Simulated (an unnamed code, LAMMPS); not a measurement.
# Aqueous Rb+ and HSO4-, 2.2 mol of salt per kg of water at 360 K (82 atoms): cost and accuracy of settings

Aim: see how far forces, energy, pressure and gap of aqueous Rb+ and HSO4-, 2.2 mol of salt per kg of water at 360 K (82 atoms) move when the settings change, and what each change costs. A setting counts as converged where the r.m.s. difference of forces stays under 1 % of the r.m.s. force.

Main program and level: unnamed code; Kohn-Sham DFT, PBE+D4, PAW (set soft_2), plane waves.

**1. The structure**

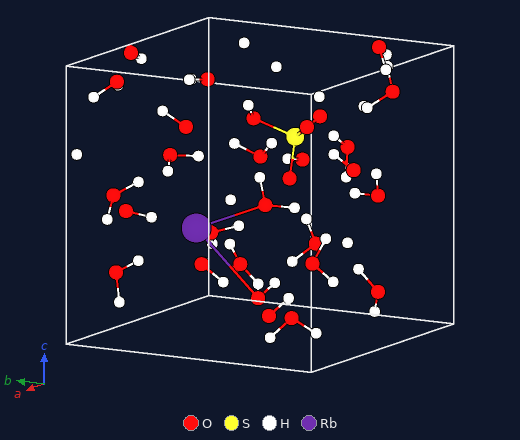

Start, viewed from a free direction; oxygen red, sulfur yellow, hydrogen white, rubidium purple. Bonds to atoms that aren't drawn are left out.

The cell holds 82 atoms: 29 O, 1 S, 51 H and 1 Rb. Cell: a = 9.411 Å, b = 9.411 Å, c = 9.411 Å, α = 90.0°, β = 90.0°, γ = 90.0°. 25 H2O, 1 Rb+, 1 HSO4- placed at random, at 1.26 g/cm³; overlaps pushed apart, then 10 ps at 420 K with Joung-Cheatham ions (J. Phys. Chem. B 112, 9020 (2008)); MMFF94 bonds, angles, torsions, charges and radii (Halgren, J. Comput. Chem. 17, 490 (1996)) in harmonic and 12-6 forms; SPC/E water (Berendsen, Grigera and Straatsma, J. Phys. Chem. 91, 6269 (1987)). Snapshot after 20 ps at 360 K and fixed volume.

Limits known from the start: The network of contacts between molecules at the start is that of the classical potential that made the cell, and needn't be the one that DFT or experiment would give. The concentration wasn't checked against solubility and may exceed it. The density was typed from a rule of thumb and may lie off the real one at this temperature. Only the Γ point is sampled in the main run, in a cell whose shortest periodic width is 9 Å.

**2. Making the structure**

A classical potential supplies the starting structure, since it reaches far longer times than DFT.

This step: classical MD, Joung-Cheatham ions (J. Phys. Chem. B 112, 9020 (2008)); MMFF94 bonds, angles, torsions, charges and radii (Halgren, J. Comput. Chem. 17, 490 (1996)) in harmonic and 12-6 forms; SPC/E water (Berendsen, Grigera and Straatsma, J. Phys. Chem. 91, 6269 (1987)) (LAMMPS 22 Jul 2025 - Update 4).

File in.lmp:

```
# aqueous Rb+ and HSO4-, 2.2 mol of salt per kg of water
units real
atom_style full
boundary p p p
bond_style harmonic
angle_style harmonic
dihedral_style opls
improper_style harmonic
special_bonds lj 0 0 0.5 coul 0 0 0.75
read_data data.lmp
neigh_modify delay 0 every 1 check yes one 4000
comm_modify cutoff 12.0
timestep 0.5
thermo_style custom step time temp pe press density
thermo_modify norm yes
# push overlapping molecules apart
pair_style soft 2.6
pair_coeff * * 0.0
variable a equal ramp(1,60)
fix ad all adapt 1 pair soft a * * v_a
velocity all create 420 615891 mom yes dist gaussian
fix lim all nve/limit 0.03
fix lan all langevin 420 420 50 615892 zero yes
thermo 1000
run 3000 post no
unfix ad
pair_style lj/cut/coul/long 8.5
pair_modify mix arithmetic tail yes
pair_coeff 1 1 0.0763 3.0430   # O
pair_coeff 2 2 0.2681 3.4180   # S
pair_coeff 3 3 0.0763 3.0960   # O
pair_coeff 4 4 0.0100 1.2000   # H
pair_coeff 5 5 0.1553 3.1660   # O
pair_coeff 6 6 0.0000 1.0000   # H
# [... 20 lines left out ...]
compute msd all msd com yes
thermo 5000
fix md all nvt temp 360 360 100
run 20000 post no
print "== T360: mean square displacement over the hold $(c_msd[4]:%.2f) A^2"
unfix md
uncompute msd
write_dump all custom T360.dump id type xs ys zs modify sort id
```

On the command line:

```console
$ lmp -in in.lmp -log none -nocite
```

Numbers of over 12 decimals in the logs are rounded to 6 here.

Output:

```text
LAMMPS (22 Jul 2025 - Update 4)
Reading data file ...
  orthogonal box = (0 0 0) to (9.41076 9.41076 9.41076)
  82 atoms
  orthogonal box = (0 0 0) to (9.41076 9.41076 9.41076)
  55 bonds
  32 angles
  3 dihedrals
WARNING: Bond/angle/dihedral extent > half of periodic box length
   Step          Time           Temp          PotEng         Press         Density
         0   0              420            0.44852749     9969.5517      1.260999
      1000   500            401.4748       1.1813613      34736.566      1.260999
      2000   1000           424.46516      0.85416916     46841.462      1.260999
      3000   1500           362.35072      1.0995205      56324.651      1.260999
WARNING: Bond/angle/dihedral extent > half of periodic box length
PPPM initialization ...
WARNING: System is not charge neutral, net charge = -0.0001
  G vector (1/distance) = 0.34237566
  grid = 8 8 8
  estimated relative force accuracy = 2.5951422e-05
WARNING: Bond/angle/dihedral extent > half of periodic box length
   Step          Time           Temp          PotEng         Press         Density
      3000   1500           362.35072     -1.4678586      44051.182      1.260999
[... 17 lines left out ...]
WARNING: Bond/angle/dihedral extent > half of periodic box length
   Step          Time           Temp          PotEng         Press         Density
      2000   1000           567.28027     -6.5801269     -19394.063      1.260999
[... 5 lines left out ...]
WARNING: Bond/angle/dihedral extent > half of periodic box length
WARNING: Bond/angle/dihedral extent > half of periodic box length
   Step          Time           Temp          PotEng         Press         Density
[... 4 lines left out ...]
WARNING: Bond/angle/dihedral extent > half of periodic box length
WARNING: Bond/angle/dihedral extent > half of periodic box length
   Step          Time           Temp          PotEng         Press         Density
[... 2 lines left out ...]
     25000   24000          311.27855     -6.5275265     -1694.1556      1.260999
     30000   29000          328.92437     -6.5010507      3984.703       1.260999
     35000   34000          348.08974     -6.5311121      3194.1966      1.260999
     37000   36000          395.76061     -6.5324278      3452.7304      1.260999
WARNING: Bond/angle/dihedral extent > half of periodic box length
== T360: mean square displacement over the hold 50.38 A^2
```

The input also reads data.lmp (atoms, bonds and types; not printed here).

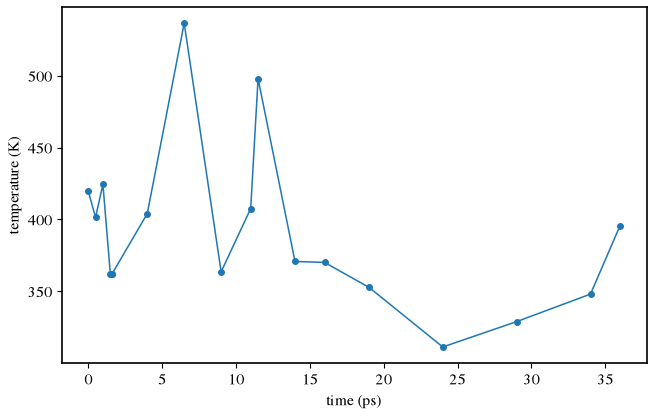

Temperature against time.

**3. Plane-wave single point**

The first run fixes the reference, at a cutoff of 420 eV.

File input.yaml:

```yaml
crystal:
  lattice:
    - [9.41076, 0.0, 0.0]
    - [0.0, 9.41076, 0.0]
    - [0.0, 0.0, 9.41076]
  atoms:
    - { symbol: O, position: [0.45015, 0.55545, 0.76148] }
    - { symbol: S, position: [0.37481, 0.42905, 0.6952] }
    - { symbol: O, position: [0.42969, 0.42006, 0.55535] }
    - { symbol: O, position: [0.40602, 0.30967, 0.78596] }
    - { symbol: O, position: [0.22669, 0.46744, 0.6999] }
    - { symbol: H, position: [0.37147, 0.62266, 0.78812] }
    - { symbol: O, position: [0.65051, 0.65063, 0.26211] }
    - { symbol: H, position: [0.73524, 0.59201, 0.28812] }
    - { symbol: H, position: [0.59045, 0.5972, 0.19262] }
    - { symbol: O, position: [0.59642, 0.97026, 0.98026] }
    - { symbol: H, position: [0.59831, 0.01832, 0.8855] }
    - { symbol: H, position: [0.66428, 0.88849, 0.97986] }
    - { symbol: O, position: [0.02574, 0.39408, 0.51726] }
    - { symbol: H, position: [0.10015, 0.43164, 0.58318] }
    - { symbol: H, position: [0.94122, 0.36265, 0.57348] }
    - { symbol: O, position: [0.12549, 0.72578, 0.04041] }
    - { symbol: H, position: [0.14652, 0.64587, 0.10722] }
    - { symbol: H, position: [0.20569, 0.73638, 0.97151] }
    - { symbol: O, position: [0.39326, 0.08064, 0.17573] }
    - { symbol: H, position: [0.47841, 0.04454, 0.12339] }
    - { symbol: H, position: [0.42477, 0.14176, 0.25674] }
    - { symbol: O, position: [0.81155, 0.31669, 0.71133] }
    - { symbol: H, position: [0.71027, 0.32976, 0.7407] }
    - { symbol: H, position: [0.87253, 0.38747, 0.76195] }
    - { symbol: O, position: [0.80866, 0.40054, 0.31534] }
    - { symbol: H, position: [0.87449, 0.40457, 0.39866] }
    - { symbol: H, position: [0.83077, 0.31462, 0.25686] }
    - { symbol: O, position: [0.51932, 0.26094, 0.35269] }
    - { symbol: H, position: [0.58929, 0.31639, 0.29506] }
    - { symbol: H, position: [0.4779, 0.32352, 0.42792] }
    - { symbol: O, position: [0.09633, 0.24946, 0.987] }
    - { symbol: H, position: [0.04227, 0.2531, 0.89559] }
    - { symbol: H, position: [0.17196, 0.1751, 0.98048] }
    - { symbol: O, position: [0.89701, 0.85247, 0.94092] }
    - { symbol: H, position: [0.9143, 0.93772, 0.87989] }
    - { symbol: H, position: [0.98692, 0.79656, 0.94996] }
    - { symbol: O, position: [0.642, 0.78384, 0.63979] }
    - { symbol: H, position: [0.62234, 0.67947, 0.64322] }
    - { symbol: H, position: [0.5801, 0.82914, 0.56626] }
    - { symbol: O, position: [0.33997, 0.80706, 0.85715] }
    - { symbol: H, position: [0.44459, 0.81293, 0.8748] }
    - { symbol: H, position: [0.30158, 0.90448, 0.83906] }
    - { symbol: O, position: [0.58218, 0.09445, 0.7282] }
    - { symbol: H, position: [0.52801, 0.18323, 0.74998] }
    - { symbol: H, position: [0.60134, 0.08937, 0.6238] }
    - { symbol: O, position: [0.22709, 0.44502, 0.21111] }
    - { symbol: H, position: [0.16555, 0.39638, 0.13942] }
    - { symbol: H, position: [0.21938, 0.39468, 0.30438] }
    - { symbol: O, position: [0.85957, 0.87785, 0.24636] }
    - { symbol: H, position: [0.76343, 0.84272, 0.27492] }
    - { symbol: H, position: [0.87706, 0.85412, 0.14427] }
    - { symbol: O, position: [0.23306, 0.17376, 0.48406] }
    - { symbol: H, position: [0.161, 0.22256, 0.54502] }
    - { symbol: H, position: [0.32977, 0.21185, 0.50615] }
    - { symbol: O, position: [0.83176, 0.1776, 0.14787] }
    - { symbol: H, position: [0.77108, 0.11282, 0.08945] }
    - { symbol: H, position: [0.90548, 0.22251, 0.08591] }
    - { symbol: O, position: [0.93766, 0.54712, 0.81671] }
    - { symbol: H, position: [0.93812, 0.64212, 0.86432] }
    - { symbol: H, position: [0.03092, 0.53131, 0.76829] }
    - { symbol: O, position: [0.9068, 0.86111, 0.53328] }
    - { symbol: H, position: [0.82377, 0.80737, 0.57213] }
    - { symbol: H, position: [0.88185, 0.90075, 0.4379] }
    - { symbol: O, position: [0.12709, 0.69576, 0.37868] }
    - { symbol: H, position: [0.096, 0.59427, 0.37389] }
    - { symbol: H, position: [0.08879, 0.7404, 0.46718] }
    - { symbol: O, position: [0.50012, 0.46328, 0.06869] }
    - { symbol: H, position: [0.49088, 0.43849, 0.96577] }
    - { symbol: H, position: [0.41157, 0.43481, 0.12007] }
    - { symbol: O, position: [0.60437, 0.98624, 0.41099] }
    - { symbol: H, position: [0.59248, 0.08882, 0.38594] }
    - { symbol: H, position: [0.51865, 0.93192, 0.3795] }
    - { symbol: O, position: [0.39696, 0.7599, 0.32014] }
    - { symbol: H, position: [0.4849, 0.70331, 0.30127] }
    - { symbol: H, position: [0.31542, 0.69397, 0.33731] }
    - { symbol: O, position: [0.29274, 0.07943, 0.87809] }
    - { symbol: H, position: [0.34157, 0.15477, 0.82124] }
    - { symbol: H, position: [0.33364, 0.07693, 0.97613] }
    - { symbol: O, position: [0.95699, 0.06009, 0.75182] }
    - { symbol: H, position: [0.90458, 0.15119, 0.73615] }
    - { symbol: H, position: [0.93651, 0.99324, 0.6718] }
    - { symbol: Rb, position: [0.14949, 0.96446, 0.27278] }
kpoints:
  mp_grid: { grid: [1, 1, 1] }
hamiltonian:
  xc: pbe
  dispersion: d4
scf:
  occupations: { method: fixed }
output:
  forces: true
  stress: true
  populations: true
  dos:
    method: { smearing: { sigma: 0.15 } }
    de: 0.1
    projected: { site_lists: { H: [H], O: [O], Rb: [Rb], S: [S] } }
  eigenvalues: true
  write_density: true
  write_potential: true
  volumetric_format: npy
  elf: true
```

On the command line:

```console
$ dft run input.yaml --threads 4 --pin off --max-ram 8192MiB --backend cpu --events-out ev --progress --plain --runs-dir out
```

Output:

```text
Engine: dft, aarch64-unknown-linux-gnu
Pseudopotentials: kind: paw
Pseudopotential: O, paw, valence charge 6, recommended cutoff 420 eV (normal), O.paw
Pseudopotential: S, paw, valence charge 6, recommended cutoff 420 eV (normal), S.paw
Pseudopotential: H, paw, valence charge 1, recommended cutoff 420 eV (normal), H.paw
Pseudopotential: Rb, paw, valence charge 9, recommended cutoff 420 eV (normal), Rb.paw
Functional definition: PBE
  parameter kappa = 0.804
  parameter beta = 0.066725
  exchange = pbe_x(kappa = kappa, mu = beta*pi^2/3)
  correlation = pbe_c(beta = beta)
Crystal: 82 atoms, lattice volume = 833.440 Å³
Basis set: ecut = 420 eV, 16279 PW (Γ), exchange–correlation on 128×128×128 points (8 copies of the dense FFT grid, shifted against one another)
Bands: 202, of which v1, the nominal top of the filled ones, is band 120 counted from 1 (119 counted from 0)
Symmetry: 1 space group operations
Space group: P1 (ITA 1), of the structure as read, at distance tolerance 9.4e-5 Å
k-points: 1
Non-local potential: O, projectors of the file, l = 0: 2, l = 1: 2, l = 2: 1
Non-local potential: S, projectors of the file, l = 0: 2, l = 1: 2, l = 2: 2
Non-local potential: H, projectors of the file, l = 0: 2, l = 1: 1
Non-local potential: Rb, projectors of the file, l = 0: 3, l = 1: 2, l = 2: 2
PAW form: soft (Blöchl's): semilocal exchange-correlation on the pseudo side does not see the compensation charge
PAW one-centre angular grid: O, 110 points (default); XC on 64 Gauss nodes
PAW one-centre angular grid: S, 110 points (default); XC on 64 Gauss nodes
PAW one-centre angular grid: H, 110 points (default); XC on 64 Gauss nodes
PAW one-centre angular grid: Rb, 110 points (default); XC on 64 Gauss nodes
Initial density: superposition of atomic densities (neutral atoms: chi_scale 0, normalization atom), corrected by the library's trained network
Initial wavefunctions: pseudopotential atomic-orbital guess
Functional: x = pbe(κ = 0.804, μ = 0.219515), c = pbe(β = 0.066725)
SCF iter   1: F=—  HF=-21445.882880 eV  |F-HF|=—  |Δ(HF+E_count)|=         —  Δρ=3.31e-3  dr2=1.33e-1  ethr=1.77e-3  ⟨swp⟩=5.0  Hψ=789  notcnv=0  defer=75
preconditioner: auto → Resta (q_TF=auto, 2.217 Å⁻¹)  ε∞=2.3  [insulator: Δε(μ)=4.359 eV  Ē_g=17.515 eV  n_scr=170 (ndim 8)  ℏωp=19.8 eV  f_vac=0.250  ε∞_Penn≈2.3]
SCF iter   2: F=—  HF=-21445.819759 eV  |F-HF|=—  |Δ(HF+E_count)|=   6.31e-2  Δρ=1.72e-3  dr2=2.75e-2  ethr=5.55e-5  ⟨swp⟩=2.0  Hψ=325  notcnv=0  defer=80
SCF iter   3: F=—  HF=-21445.807054 eV  |F-HF|=—  |Δ(HF+E_count)|=   1.27e-2  Δρ=7.30e-4  dr2=7.61e-3  ethr=1.14e-5  ⟨swp⟩=2.0  Hψ=247  notcnv=0  defer=80
SCF iter   4: F=—  HF=-21445.804322 eV  |F-HF|=—  |Δ(HF+E_count)|=   2.73e-3  Δρ=2.76e-4  dr2=6.88e-4  ethr=3.17e-6  ⟨swp⟩=2.0  Hψ=247  notcnv=0  defer=80
SCF iter   5: F=—  HF=-21445.804217 eV  |F-HF|=—  |Δ(HF+E_count)|=   1.05e-4  Δρ=1.30e-4  dr2=1.22e-4  ethr=2.87e-7  ⟨swp⟩=3.0  Hψ=285  notcnv=0  defer=80
SCF iter   6: F=—  HF=-21445.804211 eV  |F-HF|=—  |Δ(HF+E_count)|=   6.38e-6  Δρ=5.05e-5  dr2=1.72e-5  ethr=5.08e-8  ⟨swp⟩=2.0  Hψ=247  notcnv=0  defer=77
SCF iter   7: F=—  HF=-21445.805269 eV  |F-HF|=—  |Δ(HF+E_count)|=   1.06e-3  Δρ=1.44e-5  dr2=1.42e-6  ethr=7.18e-9  ⟨swp⟩=2.0  Hψ=322  notcnv=0  defer=75
SCF iter   8: F=—  HF=-21445.805270 eV  |F-HF|=—  |Δ(HF+E_count)|=   7.77e-7  Δρ=7.95e-6  dr2=4.70e-7  ethr=5.90e-10  ⟨swp⟩=3.0  Hψ=289  notcnv=0  defer=75
SCF iter   9: F=-21445.805270 eV  HF=-21445.805270 eV  |F-HF|=9.02e-9  |Δ(HF+E_count)|=   4.57e-8  Δρ=1.71e-6  dr2=2.11e-8  ethr=4.17e-11  ⟨swp⟩=21.0  Hψ=2172  notcnv=0
SCF 1 converged in 9 iterations: F = -21445.805270 eV  dr2 = 2.11e-8
  greatest PAW one-centre occupation: 0.973 electrons in one spin orbital (limit 2), on the Rb atom at site 81 (counted from 0), in its partial waves of l = 0
WARN: The input density's exchange-correlation potential varies sharply where the density is thin. Do not read a vacuum level from v_tot or v_xc, or from such a field of the output density. On a cell that repeats whose density bears no net charge and no dipole along the vacuum's axis use v_es (v_loc + v_h of the components); [...]
SCF converged after 9 iterations
Free energy (F): -21445.805270 eV
Harris-Foulkes:  -21445.805270 eV  (|F-HF|=9.02e-9)
Internal energy: -21445.805270 eV  (E = F + TS)
E sigma→0 (E₀):  -21445.805270 eV
Fermi energy:    -1.529260 eV
--- Per-component energies (eV) ---
  E_band       = -2214.268323
  E_kinetic    = 6088.048443
  E_local      = -18973.768609  (includes V_loc(G=0)·N_el)
  E_nonlocal   = 1680.383630
  E_hartree    = 6819.432542
  E_xc         = -2804.280722
  E_vxc        = -3517.146903  (∫ρ·V_xc dr)
  E_paw        = -7846.110403  (= ΣΔE_a)
  E_vpaw       = -1130.665910  (= ΣTr[D̂ρ^β])
  E_aug_tail   = 0.013705  (compensation charges beyond the density's cutoff)
  E_ewald      = -6406.527123
  E_disp       = -2.996733  (pairwise vdW)
  E_smearing   = -0.000000  (= −TS)
  E_closure    = -0.000000  (closes the sum)
  Σ components = -21445.805270   (vs F -21445.805270, Δ=0.00e0)
--- Forces (eV/Å), atoms counted from 1 ---
  atom   1  O      0.79801160     2.27373344     1.42568714
  atom   2  S     -1.50030018     0.11801108     0.05804639
  atom   3  O      1.10700962    -0.54017592    -2.52647392
  atom   4  O      0.99601604    -1.31847591     1.00041040
  atom   5  O     -2.16157027     0.30223319     0.11491254
  atom   6  H      0.73560277     0.63609114     0.09699605
  atom   7  O      0.08017734    -0.19163017    -0.26683453
  atom   8  H     -1.07756464    -0.16706970    -0.51006400
  atom   9  H      1.15123427    -0.15853487     0.10864925
  atom  10  O      0.50052997    -0.59902699     0.32352316
  atom  11  H      0.34926875    -0.65483683     0.04868083
  atom  12  H     -0.47419726     1.10294618    -0.25116927
  atom  13  O     -0.31273076    -0.25952284     0.36405458
  atom  14  H     -0.49622147    -0.17531451    -0.18635995
[...]
atom  81  H     -0.06041606     0.47186281    -0.04183273
  atom  82  Rb    -0.14720322     0.08929639    -0.11457241
  max |Σ_I F_I| component: 2.60e-5 eV/Å
--- Stress (GPa, compression-positive) ---
       -1.308528       0.066664       0.001971
        0.066664      -0.402733       0.061658
        0.001972       0.061658      -1.188957
  P = ⅓ Tr σ = -0.9667 GPa (-9.667 kbar)
--- Band table (eV) ---
  k-point 0: bands = ["-26.1488", "-25.3631", "-22.3650", "-21.7597", [... 186 levels ...], "10.9320", "10.9932", "11.0242", "11.0501", "11.1888", "11.3059", "11.3334", "11.3896", "11.4612", "11.5344", "11.6003", "11.6854"]
--- Löwdin populations: 82 sites ---
  site symbol       q [e]
     0      O      6.6540
     1      S      3.4369
     2      O      6.7523
[...]
81     Rb      8.1199
  spilling = 0.011851 (of n_electrons = 240.000000)
```

Wall time 23 s (4 threads of Arm Neoverse N1, shared host); peak memory 0.84 GiB.

Reading the cycles: dr2 is the Hartree energy of the density residual (eV), the measure of convergence; HF is the Harris–Foulkes estimate of the energy, which meets the free energy F at convergence.

The program notes that the exchange-correlation potential is rough where the density is thin.

The run gave:

```
free energy                                      : -21445.8053 eV
free energy per atom                             : -261.5342 eV/atom
SCF cycles                                       : 9
pressure                                         : -0.9667 GPa
r.m.s. force component                           : 0.6477 eV/Å
longest force                                    : 2.811 eV/Å
Fermi energy                                     : -1.529 eV
gap (highest filled to lowest empty level) : 4.13 eV
spilling of the projection                       : 0.01185
```

The r.m.s. force component of 0.65 eV/Å and the pressure of -0.97 GPa set the scale for the differences below.

(Continued in part 2 of 4.)

[Logs are printed without paths, hosts, clocks, repeated set-up lines and the standing remarks that a program may print on its own settings, such as how far it seeks lower states.]

[Hosts, paths, dates, database ids (printed as entryN), source tags and the programs' standing remarks are cut or masked in the printed files.]

[The MMFF94 radii named for the starting cell were scaled by 0.96; in molecules described by MMFF94, hydrogen bound to N, O or S took a small fixed 12-6 site in their place.]
